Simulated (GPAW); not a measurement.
# The Si K edge of BaAlSiH, by direction of the field

BaAlSiH in the trigonal space group P3m1, with a = 4.334 Å and c = 5.263 Å. The nearest neighbours of the Si atom in question are three Al at 2.54 Å. The Si K edge was computed with LDA in GPAW, from dipole transitions into the empty bands. One of the 12 atoms of the repeated cell carries a full core hole. Each line is drawn as a Gaussian of 0.9 eV full width that widens to 3.5 eV at 25 eV.

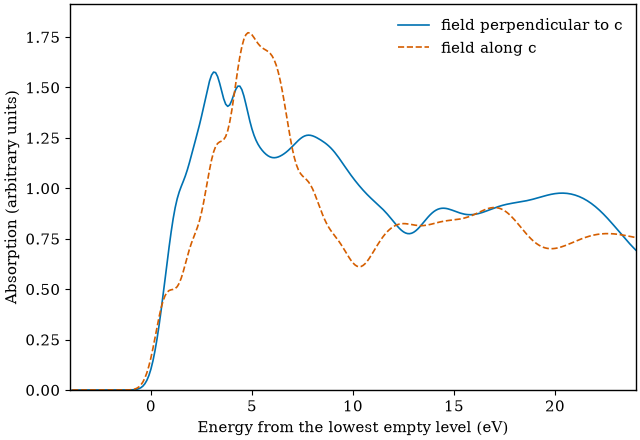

The highest maximum belongs to the field along c, at 4.8 eV; the curve for the field perpendicular to c peaks at 3.1 eV with 89 % of that height. The 1s level is round, so the dependence on direction comes from the empty p states alone. With holes 6.8 Å apart the shape may not be converged with the size of the cell. The run says nothing on whether this crystal structure is the stable one.

Run times and hardware (GPAW, LDA, BaAlSiH, cutoff 430 eV), all on 4 MPI ranks of Intel Xeon Platinum 8488C (Sapphire Rapids), shared host:

| run | atoms | k-mesh | spectrum's k-mesh | empty bands | core hole | wall time |
| --- | --- | --- | --- | --- | --- | --- |
| SCF | 4 | 7×7×5 | – | – | – | 9.2 s |
| core-level spectrum | 12 | 3×3×3 | 4×4×4 | 155 | FCH | 2.4 min |
